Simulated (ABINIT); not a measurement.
# CdSe (Cadmoselite): changed settings of a GW run in ABINIT

A base run on CdSe (Cadmoselite), then changed inputs.

Main program and level: ABINIT 10.8.3; PBE and many-body steps on it, plane waves.

The database entry behind the starting cell differs from later determinations by our own check (inner coordinate of an old entry), so it need not match the best structure at ambient conditions.

## 1. Set-up

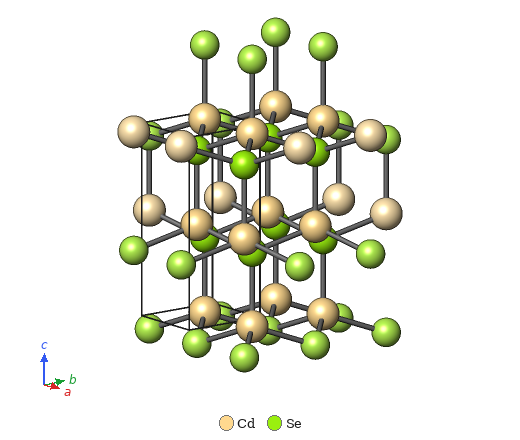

The cell as given, slightly off an axis (cadmium orange, selenium green). 2×2×1 cells are drawn. Some periodic images of atoms are drawn too.

As a file:

```cif
data_structure
_symmetry_space_group_name_H-M 'P6_3mc'
_symmetry_Int_Tables_number 186
_cell_length_a 4.3000
_cell_length_b 4.3000
_cell_length_c 7.0200
_cell_angle_alpha 90.000
_cell_angle_beta 90.000
_cell_angle_gamma 120.000
_cell_volume 112.41
loop_
_atom_site_label
_atom_site_type_symbol
_atom_site_symmetry_multiplicity
_atom_site_Wyckoff_symbol
_atom_site_fract_x
_atom_site_fract_y
_atom_site_fract_z
_atom_site_occupancy
Cd1 Cd 2 b 0.33333 0.66667 0.00000 1
Se1 Se 2 b 0.33333 0.66667 0.38500 1
```

The cell and positions come from the Crystallography Open Database and are kept as given unless a step says otherwise.

## 2. Screening, 3×3×2 mesh, 113 bands, screening to 108.8 eV

This step: ABINIT 10.8.3; RPA screening on PBE, plane waves, norm-conserving pseudopotentials.

The RPA dielectric matrix is built and inverted for each q.

run.abi reads:

```
acell 3*1.0 Angstrom
rprim 
  4.300000000016 -0.000000000004 0.000000000000
  -2.150000000005 3.723909236288 0.000000000000
  0.000000000000 0.000000000000 7.020000000000
ntypat 2
znucl 48 34
natom 4
typat 1 1 2 2
xred 
  0.333333333333 0.666666666667 0.000000000000
  0.666666666667 0.333333333333 0.500000000000
  0.333333333333 0.666666666667 0.385000000000
  0.666666666667 0.333333333333 0.885000000000
pp_dirpath "pseudos"
pseudos "Cd.upf, Se.upf"
ecut 48
ngkpt 3 3 2
nshiftk 1
shiftk 0 0 0
kptopt 1
chksymbreak 0
istwfk *1
occopt 1
irdwfk 1
optdriver 3
nband 113
ecuteps 4
inclvkb 2
awtr 1
symchi 1
indata_prefix "in"
outdata_prefix "out"
tmpdata_prefix "tmp"
```

Command:

```sh
$ OMP_NUM_THREADS=1 mpirun -n 16 abinit run.abi > log
```

What it wrote:

```text
.Version 10.8.3 of ABINIT. v10.8.2 released Aug 2026.

 Symmetries : space group P6_3 m c (#186); Bravais hP (primitive hexag.)
[... echo of the input left out ...]
== DATASET  1 ==================================================================
-   mpi_nproc: 16, omp_nthreads: 1 (-1 if OMP is not activated)

--- !DatasetInfo
iteration_state: {dtset: 1, }
dimensions: {natom: 4, nkpt: 6, mband: 113, nsppol: 1, nspinor: 1, nspden: 1, mpw: 12066, }
cutoff_energies: {ecut:  48.0, pawecutdg:  -1.0, }
electrons: {nelect:   8.80000000E+01, charge:   0.00000000E+00, occopt:   1.00000000E+00, tsmear:   1.00000000E-02, }

 SCREENING: Calculation of the susceptibility and dielectric matrices

 Based on a program developped by R.W. Godby, V. Olevano, G. Onida, and L. Reining.
 Incorporated in ABINIT by V. Olevano, G.-M. Rignanese, and M. Torrent.
.Using double precision arithmetic ; gwpc =  8

[... cell and pseudopotentials left out ...]
--------------------------------------------------------------------------------

 ==== K-mesh for the wavefunctions ====
 Number of points in the irreducible wedge :     6
[... list of points left out ...]
 Together with 12 symmetry operations and time-reversal symmetry
 yields    18 points in the full Brillouin Zone.

 ==== Q-mesh for the screening function ====
 Number of points in the irreducible wedge :     6
[... list of points left out ...]
 Together with 12 symmetry operations and time-reversal symmetry
 yields    18 points in the full Brillouin Zone.

 setmesh: FFT mesh size selected  =    30x   30x   54
          total number of points  =        48600

 vcoul_init : cutoff-mode = AUXILIARY_FUNCTION
 q-points for optical limit:   1
     1)      0.000010    0.000020    0.000030

- screening: taking advantage of time-reversal symmetry
- Maximum band index for partially occupied states nbvw = 44
- Remaining bands to be divided among processors   nbcw = 69
- Number of bands treated by each node ~4

 Number of electrons calculated from density =   88.0000; Expected =   88.0000
 average of density, n =  0.116006
 r_s =    1.2720
 omega_plasma =   32.8546 [eV]

 calculating chi0 at frequencies [eV] :
  1    0.000000E+00    0.000000E+00
  2    0.000000E+00    3.285461E+01

--------------------------------------------------------------------------------
  q-point number  1        q = ( 0.000000, 0.000000, 0.000000) [r.l.u.]
--------------------------------------------------------------------------------
[... chi0 elements left out ...]
 For q-point:  0.000010 0.000020 0.000030
  dielectric constant =  49.2119
  dielectric constant without local fields =  51.7526

  Average fulfillment of the sum rule on Im[epsilon] for q-point    1 :     27.18  [%]
[... wings left out ...]
  q-point number  2        q = ( 0.333333, 0.000000, 0.000000) [r.l.u.]
--------------------------------------------------------------------------------
[... chi0 elements left out ...]
  Average fulfillment of the sum rule on Im[epsilon] for q-point    2 :     30.19  [%]

 [... 4 further q-points ...]
```

The job ended after 29 s (16 MPI ranks of Arm Neoverse V1, shared host; peak memory 6 GiB).

This step gave:

| Quantity | Value |
| --- | --- |
| ε∞ with local fields, on this mesh, along the program's q direction | 49.21 |
| the same without local fields | 51.75 |
| plasma frequency | 32.85 eV |
| plane waves in the screening matrix | 299 |

Local fields lower ε∞ by 5 %. On a Γ-centred mesh this coarse the value itself is usually too large, while a short band sum pulls it down.

## 3. Base

The self-energy is evaluated for the states that the input lists, and the levels follow from it, in one-shot runs by the linearised quasiparticle equation.

This step: G0W0 on PBE, plane waves, norm-conserving pseudopotentials.

run.abi, as its differences from that of step 2:

```diff
@@ -25,8 +25,15 @@
 irdwfk 1
-optdriver 3
+optdriver 4
 nband 113
+gwcalctyp 0
+ecutsigx 48
+symsigma 1
+nkptgw 1
+kptgw 
+  0.0000000000 0.0000000000 0.0000000000
+bdgw 
+  43 46
 ecuteps 4
-inclvkb 2
-awtr 1
-symchi 1
+irdscr 1
+ppmodel 1
 indata_prefix "in"
```

What it wrote:

```text
.Version 10.8.3 of ABINIT. v10.8.2 released Aug 2026.

 Symmetries : space group P6_3 m c (#186); Bravais hP (primitive hexag.)
[... echo of the input left out ...]
== DATASET  1 ==================================================================
-   mpi_nproc: 16, omp_nthreads: 1 (-1 if OMP is not activated)

--- !DatasetInfo
iteration_state: {dtset: 1, }
dimensions: {natom: 4, nkpt: 6, mband: 113, nsppol: 1, nspinor: 1, nspden: 1, mpw: 12066, }
cutoff_energies: {ecut:  48.0, pawecutdg:  -1.0, }
electrons: {nelect:   8.80000000E+01, charge:   0.00000000E+00, occopt:   1.00000000E+00, tsmear:   1.00000000E-02, }

 SIGMA: Calculation of the GW corrections

 Based on a program developped by R.W. Godby, V. Olevano, G. Onida, and L. Reining.
 Incorporated in ABINIT by V. Olevano, G.-M. Rignanese, and M. Torrent.
.Using double precision arithmetic ; gwpc =  8

[... cell and pseudopotentials left out ...]
--------------------------------------------------------------------------------

 ==== K-mesh for the wavefunctions ====
 Number of points in the irreducible wedge :     6
[... list of points left out ...]
 Together with 12 symmetry operations and time-reversal symmetry
 yields    18 points in the full Brillouin Zone.

 ==== Q-mesh for screening function ====
 Number of points in the irreducible wedge :     6
[... list of points left out ...]
 Together with 12 symmetry operations and time-reversal symmetry
 yields    18 points in the full Brillouin Zone.

 vcoul_init : cutoff-mode = AUXILIARY_FUNCTION
 q-points for optical limit:   1
     1)      0.000010    0.000020    0.000030
 setmesh: FFT mesh size selected  =    45x   45x   90
          total number of points  =       182250

 Number of electrons calculated from density =   88.0000; Expected =   88.0000
 average of density, n =  0.116006
 r_s =    1.2720
 omega_plasma =   32.8546 [eV]

 === KS Band Gaps ===
  >>>> For spin  1
   Minimum direct gap =   0.6773 [eV], located at k-point      :   0.0000  0.0000  0.0000
   Fundamental gap    =   0.6773 [eV], Top of valence bands at :   0.0000  0.0000  0.0000
                                       Bottom of conduction at :   0.0000  0.0000  0.0000
 SIGMA fundamental parameters:
 PLASMON POLE MODEL  1
 number of plane-waves for SigmaX                12065
 number of plane-waves for SigmaC and W            299
 number of plane-waves for wavefunctions         12065
 number of bands                                   113
 number of independent spin polarizations            1
 number of spinorial components                      1
 number of k-points in IBZ                           6
 number of q-points in IBZ                           6
 number of symmetry operations                      12
 number of k-points in BZ                           18
 number of q-points in BZ                           18
 number of frequencies for dSigma/dE                 9
 frequency step for dSigma/dE [eV]                0.25
 number of omega for Sigma on real axis              0
 max omega for Sigma on real axis  [eV]           0.00
 zcut for avoiding poles [eV]                     0.10

 EPSILON^-1 parameters (SCR file):
 dimension of the eps^-1 matrix on file            299
 dimension of the eps^-1 matrix used               299
 number of plane-waves for wavefunctions         12065
 number of bands                                   113
 number of q-points in IBZ                           6
 number of frequencies                               2
 number of real frequencies                          1
 number of imag frequencies                          1

 matrix elements of self-energy operator (all in [eV])

 Perturbative Calculation

--- !SelfEnergy_ee
iteration_state: {dtset: 1, }
kpoint     : [   0.000,    0.000,    0.000, ]
spin       : 1
KS_gap     :    0.677
QP_gap     :    1.203
Delta_QP_KS:    0.525
data: !SigmaeeData |
     Band     E0 <VxcDFT>   SigX SigC(E0)      Z dSigC/dE  Sig(E)    E-E0       E
       43   4.910 -16.037 -18.551   2.551   0.795  -0.258 -16.007   0.030   4.940
       44   4.910 -16.037 -18.551   2.551   0.795  -0.258 -16.007   0.030   4.940
       45   5.587 -11.851  -8.051  -3.119   0.817  -0.224 -11.295   0.556   6.143
       46   6.999 -11.502  -7.255  -3.417   0.818  -0.223 -10.823   0.679   7.679

== END DATASET(S) ==============================================================
================================================================================

 -outvars: echo values of variables after computation  --------
           etotal      0.0000000000E+00
            nband         113
             nkpt           6
          spgroup         186
 [... the other variables as echoed above ...]

 Calculation completed.
```

It took 5.2 s on 16 MPI ranks; peak memory 1.5 GiB; 81 s of CPU time.

This step gave:

```yaml
g0w0_gap_on_the_points_computed: 1.203 eV
starting_gap_on_the_mesh: 0.6773 eV
k_of_the_valence_top: 0, 0, 0
k_of_the_conduction_bottom: 0, 0, 0
z_at_the_valence_top: 0.795
z_at_the_conduction_bottom: 0.817
least_direct_g0w0_gap_on_the_computed_points: 1.203 eV
```

The gap on the mesh goes from 0.68 eV to 1.20 eV, a correction of +0.53 eV.

## 4. Smaller part of the screening matrix

run.abi, as its differences from that of step 3:

```diff
@@ -35,3 +35,3 @@
   43 46
-ecuteps 4
+ecuteps 1
 irdscr 1
```

What it wrote:

```text
.Version 10.8.3 of ABINIT. v10.8.2 released Aug 2026.

 Symmetries : space group P6_3 m c (#186); Bravais hP (primitive hexag.)
[... echo of the input left out ...]
== DATASET  1 ==================================================================
-   mpi_nproc: 16, omp_nthreads: 1 (-1 if OMP is not activated)

--- !DatasetInfo
iteration_state: {dtset: 1, }
dimensions: {natom: 4, nkpt: 6, mband: 113, nsppol: 1, nspinor: 1, nspden: 1, mpw: 12066, }
cutoff_energies: {ecut:  48.0, pawecutdg:  -1.0, }
electrons: {nelect:   8.80000000E+01, charge:   0.00000000E+00, occopt:   1.00000000E+00, tsmear:   1.00000000E-02, }

 SIGMA: Calculation of the GW corrections

 Based on a program developped by R.W. Godby, V. Olevano, G. Onida, and L. Reining.
 Incorporated in ABINIT by V. Olevano, G.-M. Rignanese, and M. Torrent.
.Using double precision arithmetic ; gwpc =  8

[... cell and pseudopotentials left out ...]
--------------------------------------------------------------------------------

 ==== K-mesh for the wavefunctions ====
 Number of points in the irreducible wedge :     6
[... list of points left out ...]
 Together with 12 symmetry operations and time-reversal symmetry
 yields    18 points in the full Brillouin Zone.

 ==== Q-mesh for screening function ====
 Number of points in the irreducible wedge :     6
[... list of points left out ...]
 Together with 12 symmetry operations and time-reversal symmetry
 yields    18 points in the full Brillouin Zone.

 vcoul_init : cutoff-mode = AUXILIARY_FUNCTION
 q-points for optical limit:   1
     1)      0.000010    0.000020    0.000030
 setmesh: FFT mesh size selected  =    45x   45x   90
          total number of points  =       182250

 Number of electrons calculated from density =   88.0000; Expected =   88.0000
[...]
number of k-points in IBZ                           6
 number of q-points in IBZ                           6
 number of symmetry operations                      12
 number of k-points in BZ                           18
 number of q-points in BZ                           18
 number of frequencies for dSigma/dE                 9
 frequency step for dSigma/dE [eV]                0.25
 number of omega for Sigma on real axis              0
 max omega for Sigma on real axis  [eV]           0.00
 zcut for avoiding poles [eV]                     0.10

 EPSILON^-1 parameters (SCR file):
 dimension of the eps^-1 matrix on file            299
 dimension of the eps^-1 matrix used                35
 number of plane-waves for wavefunctions         12065
 number of bands                                   113
 number of q-points in IBZ                           6
 number of frequencies                               2
 number of real frequencies                          1
 number of imag frequencies                          1

 matrix elements of self-energy operator (all in [eV])

 Perturbative Calculation

--- !SelfEnergy_ee
iteration_state: {dtset: 1, }
kpoint     : [   0.000,    0.000,    0.000, ]
spin       : 1
KS_gap     :    0.677
QP_gap     :    1.150
Delta_QP_KS:    0.472
data: !SigmaeeData |
     Band     E0 <VxcDFT>   SigX SigC(E0)      Z dSigC/dE  Sig(E)    E-E0       E
       43   4.910 -16.037 -18.551   2.590   0.811  -0.233 -15.975   0.062   4.972
       44   4.910 -16.037 -18.551   2.590   0.811  -0.233 -15.975   0.062   4.972
       45   5.587 -11.851  -8.051  -3.151   0.825  -0.213 -11.316   0.535   6.122
       46   6.999 -11.502  -7.255  -3.381   0.824  -0.213 -10.788   0.714   7.714

== END DATASET(S) ==============================================================
================================================================================

 -outvars: echo values of variables after computation  --------
           etotal      0.0000000000E+00
            nband         113
             nkpt           6
          spgroup         186
 [... the other variables as echoed above ...]

 Calculation completed.
```

Wall time 4.3 s (16 MPI ranks); peak memory 1.5 GiB; 67 s of CPU time.

Numbers from this step:

```
G0W0 gap on the points computed              : 1.150 eV
starting gap on the mesh                     : 0.6773 eV
k of the valence top                         : 0, 0, 0
k of the conduction bottom                   : 0, 0, 0
Z at the valence top                         : 0.811
Z at the conduction bottom                   : 0.825
least direct G0W0 gap on the computed points : 1.150 eV
```

## 5. Broadening of the poles

run.abi, as its differences from that of step 4:

```diff
@@ -35,5 +35,6 @@
   43 46
-ecuteps 1
+ecuteps 4
 irdscr 1
 ppmodel 1
+zcut 0.01 eV
 indata_prefix "in"
```

What it wrote:

```text
.Version 10.8.3 of ABINIT. v10.8.2 released Aug 2026.

 Symmetries : space group P6_3 m c (#186); Bravais hP (primitive hexag.)
[... echo of the input left out ...]
== DATASET  1 ==================================================================
-   mpi_nproc: 16, omp_nthreads: 1 (-1 if OMP is not activated)

--- !DatasetInfo
iteration_state: {dtset: 1, }
dimensions: {natom: 4, nkpt: 6, mband: 113, nsppol: 1, nspinor: 1, nspden: 1, mpw: 12066, }
cutoff_energies: {ecut:  48.0, pawecutdg:  -1.0, }
[...]
44   4.910 -16.037 -18.551   2.551   0.795  -0.258 -16.007   0.030   4.940
       45   5.587 -11.851  -8.051  -3.119   0.817  -0.225 -11.295   0.556   6.143
       46   6.999 -11.502  -7.255  -3.417   0.818  -0.223 -10.823   0.679   7.679

== END DATASET(S) ==============================================================
================================================================================

 -outvars: echo values of variables after computation  --------
           etotal      0.0000000000E+00
            nband         113
             nkpt           6
          spgroup         186
 [... the other variables as echoed above ...]

 Calculation completed.
```

It took 5.3 s on 16 MPI ranks; peak memory 0.99 GiB; 83 s of CPU time.

This step gave:

```
G0W0 gap on the points computed              : 1.203 eV
starting gap on the mesh                     : 0.6773 eV
k of the valence top                         : 0, 0, 0
k of the conduction bottom                   : 0, 0, 0
least direct G0W0 gap on the computed points : 1.203 eV
```

Against G0W0 in ABINIT (3×3×2 mesh, 113 bands, screening to 108.8 eV, Godby-Needs plasmon pole), the gap moves by +0.000 eV.

[end of part 1 of 3]

[Paths, hosts, dates, memory and timing lines, banners, echoed tables and standing remarks are left out of the program output.]

[Logs are printed without paths, hosts, clocks, repeated set-up lines and the standing remarks that a program may print on its own settings, such as how far it seeks lower states.]

[Runs of the session that timed out or met a known fault of the program may be left out.]

[Hosts, paths, dates, database ids (printed as entryN), source tags and the programs' standing remarks are cut or masked in the printed files.]

[G0W0 gaps are taken among the corrected bands and points alone; a level outside them can change the order at an edge.]

[Where the unnamed code stands beside ABINIT at settings called matched, ABINIT's density can come from a denser mesh and the files from another edition; pairs whose starting gaps differed by over 0.03 eV were left out, so agreement reads better than it is.]
